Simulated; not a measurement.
# Os: Eliashberg function

Osmium (Os), hexagonal, space group P6₃/mmc (No. 194); a = 2.752 Å and c = 4.353 Å. Computed with PBE: phonons by linear response on 8 × 8 × 4 wavevectors and couplings interpolated to a 42 × 42 × 24 mesh, at the computed lattice constants.

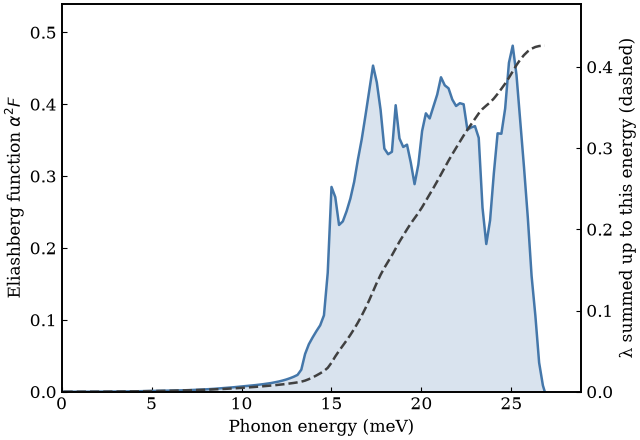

α²F counts the phonons at each energy, weighted by how strongly they scatter electrons at the Fermi level; λ is twice the integral of α²F(ω)/ω. The dashed line ends at λ = 0.43. Half of it comes from phonons under 19.6 meV, although α²F peaks at 25.1 meV: each phonon counts with one over its energy. The logarithmic mean of the phonon energies, weighted by the coupling, is 19.2 meV. With μ* = 0.1 for the Coulomb repulsion the Allen–Dynes formula turns these numbers into a superconducting transition near 1 K, an estimate that depends strongly on λ and μ*. The measured transition lies at 0.66 K.

Spin–orbit coupling is left out; with Os in the crystal it can change these values noticeably.

Cost of the run (DFPT phonons and electron-phonon coupling, PBE, Os, 2 atoms, k-mesh 24×24×12, cutoff 420 eV, q-mesh 8×8×4, dense mesh 42×42×24): 7.8 min of wall time on 1 × NVIDIA GB200 (shared by up to 2 runs) with 16 threads of Arm Neoverse V2, shared host.
